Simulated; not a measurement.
# Electronic density of states of NbSi₂

NbSi₂ in the hexagonal space group P6₂22, a = 4.819 Å and c = 6.592 Å. Calculated with the PBE functional (a plane-wave cutoff of 420 eV and 12 × 12 × 6 k-points); the density of states was taken on 12 × 12 × 8 k-points. Zero is the Fermi level.

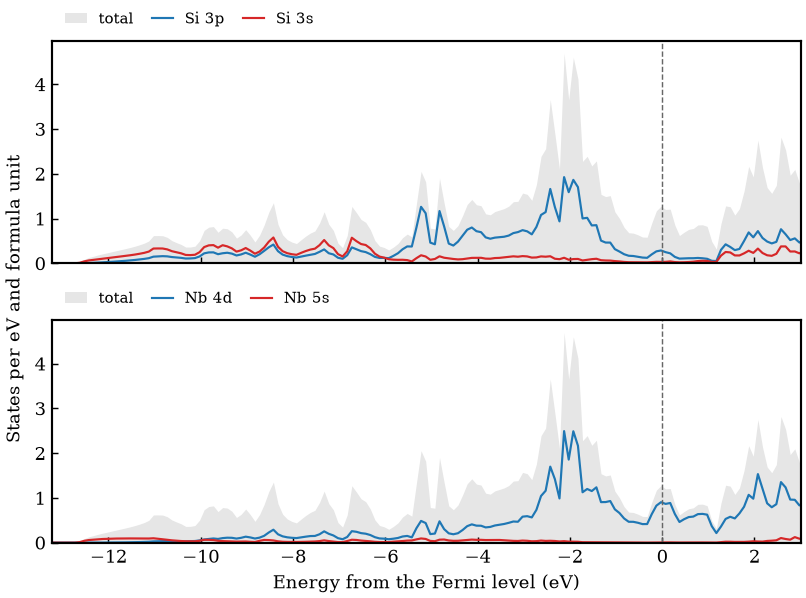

At the Fermi level the density of states is 1.3 states per eV and formula unit, mainly Nb 4d (72 %) with Si 3p (21 %). The Fermi level lies at a peak of the curve, which within 1.5 eV falls to 0.58 below and 0.32 above. The highest peak of filled states in the plot, at about −2.1 eV, is a mix of Nb 4d (51 %) and Si 3p (43 %).

The run (SCF, states at listed k-points, bands and DOS, PBE, NbSi2, 9 atoms, k-mesh 12×12×6, cutoff 420 eV, dense mesh 12×12×8) took 9.7 s on 4 threads of AMD EPYC 9R45 (Zen 5), shared host.
